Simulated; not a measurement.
Geometry relaxation, with input and output: IOF$_{2}$ (part 1 of 3)

The run: geometry relaxation of IOF$_{2}$ (P4/mmm, 4 atoms in the cell). Method and program: DFT PBE+D3(BJ), scalar-relativistic, plane waves, PAW, spin-polarised.

The structure was made by a generator, so it may or may not be a known phase. Figures and captions count atoms from 1; the log counts them from 0 in places.

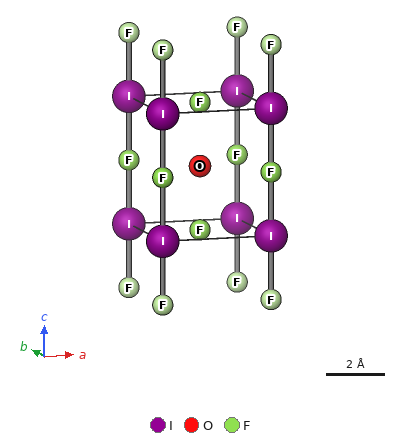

The starting structure (ball-and-stick view of the cell of the calculation, seen slightly off an axis; neighbours outside the cell are drawn fainter). An atom can appear more than once, as a periodic image.

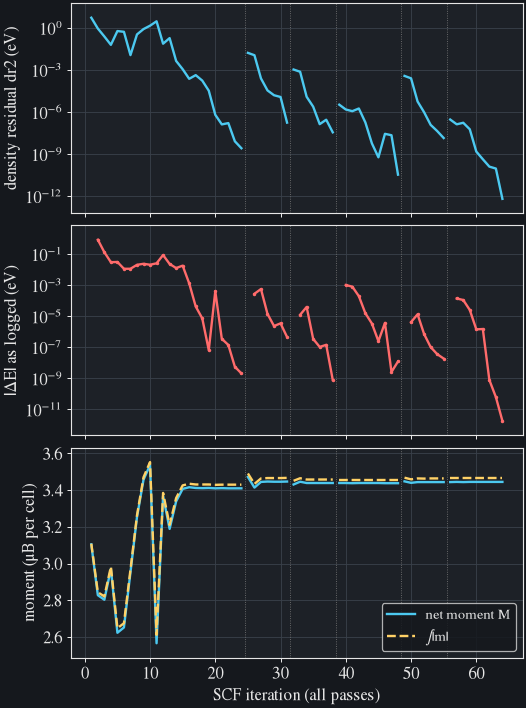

Convergence of the self-consistent field: density residual dr2, size of the energy change and magnetic moment against the SCF iteration. The dotted lines part the SCF passes of the relaxation: geometry steps, rejected trials and re-solves on a re-selected basis. The 6 passes take 7 to 24 iterations each, 64 in all. The net moment goes from 3.1 to 3.4 μB per cell, with excursions between 2.6 and 3.5 on the way.

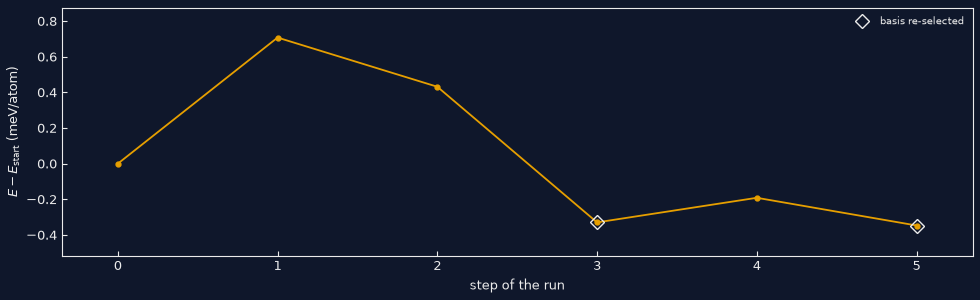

Progress of the relaxation, step by step (the first geometry is step 0 here and step 1 in the log).

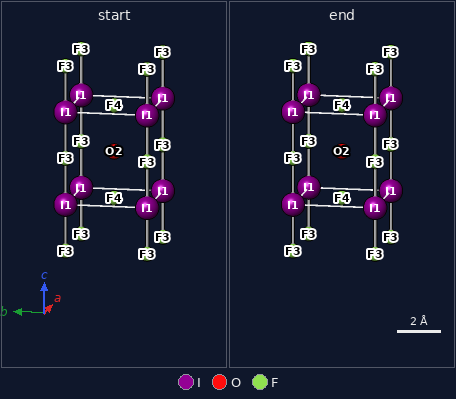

Before (left) and after (right) the relaxation, at one scale (ball-and-stick view of the cell of the calculation, with bonded neighbours outside it, seen at an oblique angle). Over 3 geometry steps the energy falls by 0.2 meV per atom. All forces vanish by symmetry, so only the cell relaxes. Pressure: 0.48 GPa at the start and 0.01 GPa at the end. The basis was re-selected once at an unchanged geometry, which shifts the energy a little without any move. No atom moves by more than 0.005 Å relative to the cell. Cell: a = b 3.933 → 3.957 Å (+0.6 %), c 4.474 → 4.482 Å (+0.2 %). Volume +1.4 %. The space group stays P4/mmm (No. 123). The energy change given includes the shifts at the re-selections in mid-walk, which come without any move. A last SCF at the same geometry on a re-selected plane-wave basis shifts the energy by −0.2 meV per atom. (Atoms are counted from 1 in the order of the input.)

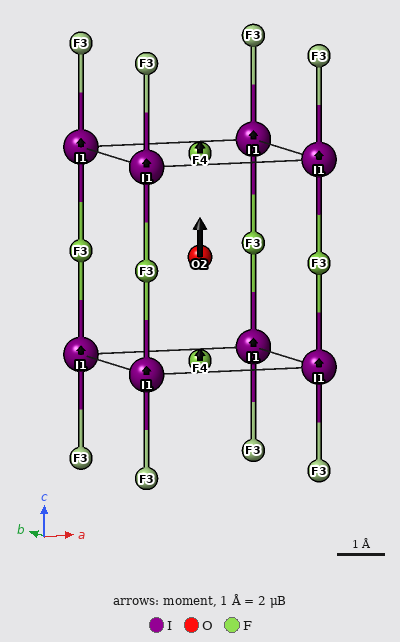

Magnetic moments of the sites as black arrows (ball-and-stick view of the cell of the calculation, seen slightly off an axis; neighbours outside the cell are drawn fainter; atoms are numbered from 1 in the order of the input); small moments hardly show. The run is collinear, so the axis drawn is arbitrary. Site moments: O2 (1.74 μB); F4 (0.54 μB); I1 (0.39 μB); F3 (0.08 μB). They are counted near the atoms and needn't add up to the moment of the cell.

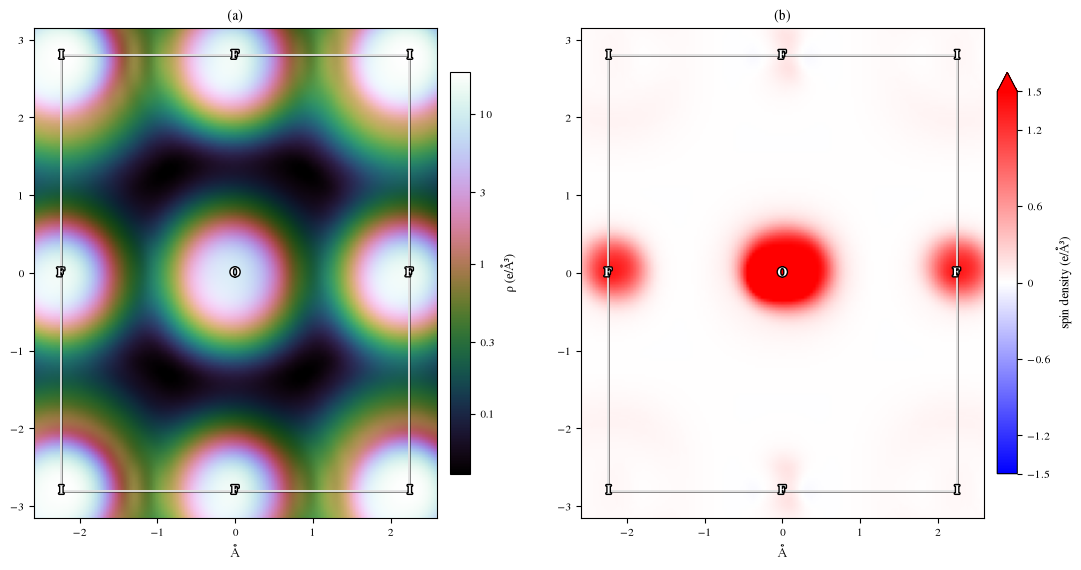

(a) valence pseudo-density; (b) spin density on the (110) plane of the conventional cell. The section cuts through I, O and F sites. I–F (2.24 Å): ρ is about 0.49 e/Å³ halfway. O–F (2.24 Å): ρ is about 0.21 e/Å³ halfway. Away from the nuclei the density in this plane falls to 0.04 e/Å³ at its lowest. The cell of the calculation (4 atoms) carries 3.4 μB net. In a PAW calculation such maps are meaningful between the atoms, not at the nuclei.

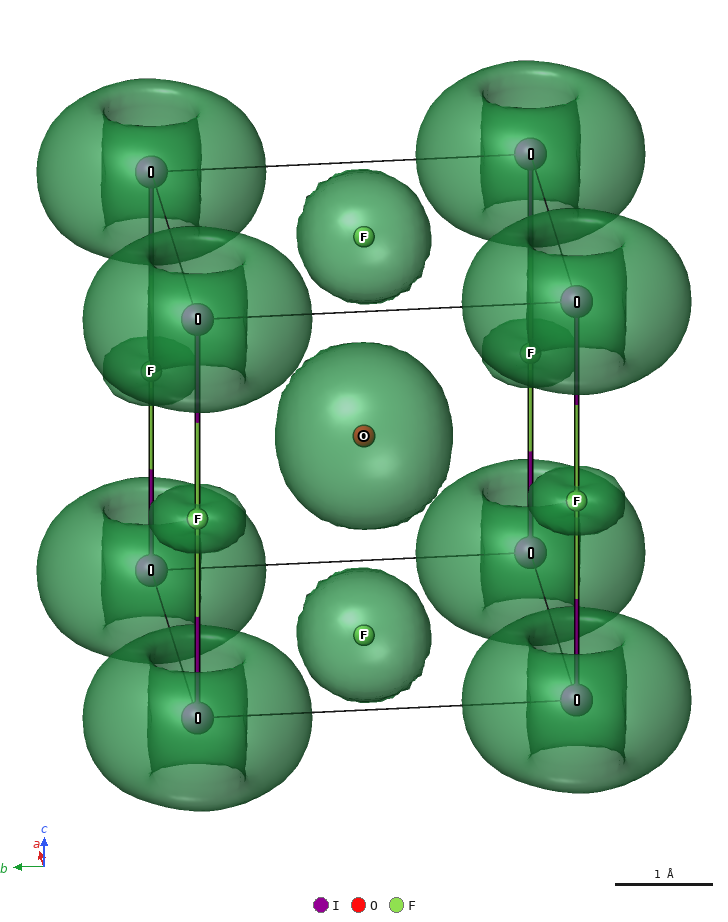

Isosurface of the spin density at +0.08 e/Å³ (green), seen at an oblique angle. Sticks mark near contacts. The outline is the cell set on symmetry axes. The cell of the calculation (4 atoms) carries 3.4 μB net.

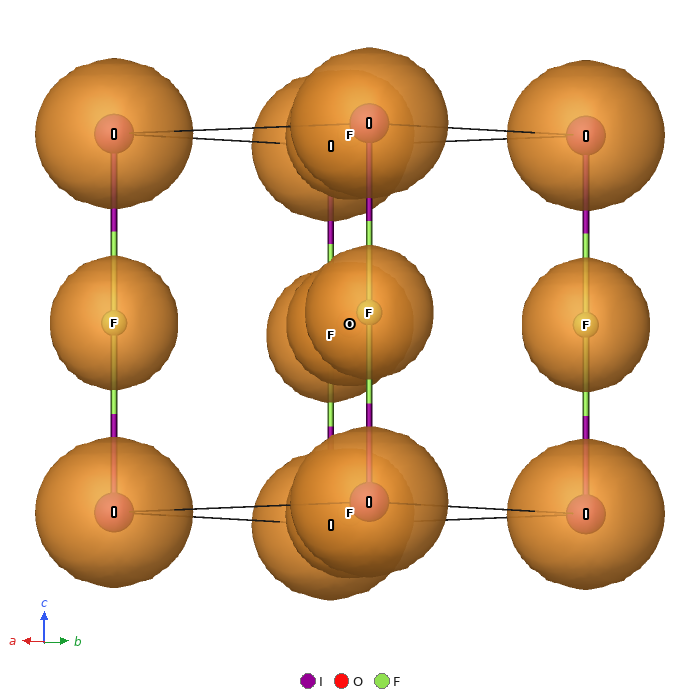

Isosurface of the valence electron density at 0.8 e/Å³ (orange), seen at an oblique angle. Sticks mark near contacts. The outline is the cell set on symmetry axes. At this value the density breaks into separate islands; it holds about 75 % of the electrons treated as valence. It is pinched off along the I–F (2.24 Å) and O–F (2.24 Å) contacts. On the grid the lowest density along these lines, outside the cores, is 0.45 e/Å³ (I–F, 2.24 Å) and 0.21 e/Å³ (O–F, 2.24 Å).

The input and output of the run follow.

The input
```yaml
crystal:
  lattice:
    - [3.9327108983, 0.0, 0.0]
    - [0.0, 3.9327108983, 0.0]
    - [0.0, 0.0, 4.4743486999]
  atoms:
    - { symbol: I, position: [0.0, 0.0, 0.0], spin: 0.31 }
    - { symbol: O, position: [0.5, 0.5, 0.5], spin: 1.91 }
    - { symbol: F, position: [0.0, 0.0, 0.5] }
    - { symbol: F, position: [0.5, 0.5, 0.0], spin: 0.51 }
basis:
  ecutwfc: 420
kpoints:
  mp_grid: { grid: [12, 12, 10] }
hamiltonian:
  xc: pbe
  dispersion: d3bj
scf:
  occupations: { method: gaussian, width: 0.1 }
output:
  forces: true
  stress: true
  eigenvalues: true
  populations: true
  write_density: true
  write_potential: true
  elf: true
  volumetric_format: npy
magnetization:
  spin_polarized: true
relax:
  adjacent_minimum: "off"
  f_tol: 0.01
  max_steps: 80
  cell: { stress_tol: 0.05 }
```

Command:
```bash
dft run input.yaml --threads 1 --pin off --max-ram 2560MiB --backend cpu --events-out ev --progress --plain --runs-dir out
```

Output
```
Engine: dft, x86_64-unknown-linux-gnu
Pseudopotentials: kind: paw
Pseudopotential: I, paw, valence charge 17, recommended cutoff 420 eV (normal), I.paw
Pseudopotential: O, paw, valence charge 6, recommended cutoff 420 eV (normal), O.paw
Pseudopotential: F, paw, valence charge 7, recommended cutoff 420 eV (normal), F.paw
Functional definition: PBE
  parameter kappa = 0.804
  parameter beta = 0.06672455060314922
  exchange = pbe_x(kappa = kappa, mu = beta*pi^2/3)
  correlation = pbe_c(beta = beta)
Crystal: 4 atoms, lattice volume = 69.201 Å³
Basis set: ecut = 420 eV, 1359 PW (Γ), exchange–correlation on 54×54×60 points (8 copies of the dense FFT grid, shifted against one another)
Bands: 24, of which v1, the nominal top of the filled ones, is band 19 counted from 1 (18 counted from 0)
Symmetry: 16 space group operations
Space group: P4/mmm (ITA 123), of the structure as read, at distance tolerance 4.1e-5 Å
Magnetic group: BNS 123.339 (UNI 999), of the structure as read, at distance tolerance 4.1e-5 Å
k-points: 168 of 1440
Non-local potential: I, projectors of the file, l = 0: 2, l = 1: 2, l = 2: 2, l = 3: 2
Non-local potential: O, projectors of the file, l = 0: 2, l = 1: 2, l = 2: 1
Non-local potential: F, projectors of the file, l = 0: 2, l = 1: 2, l = 2: 1
PAW form: soft (Blöchl's): semilocal exchange-correlation on the pseudo side does not see the compensation charge
PAW one-centre angular grid: I, 590 points (default); XC on 64 Gauss nodes
PAW one-centre angular grid: O, 110 points (default); XC on 64 Gauss nodes
PAW one-centre angular grid: F, 110 points (default); XC on 64 Gauss nodes
Starting moments: Σ|m| = 2.73 μB on 3 of 4 sites
Initial wavefunctions: pseudopotential atomic-orbital guess
Functional: x = pbe(κ = 0.804, μ = 0.2195149727645171), c = pbe(β = 0.06672455060314922)
```

The PBE+D3(BJ) cell relaxation behind this (4 atoms in its input) took 7.8 min of wall time on one thread of Intel Xeon at 2.5 GHz (Skylake/Cascade Lake), with a peak memory of 0.68 GiB. The host was shared with other jobs. The program was a development build.
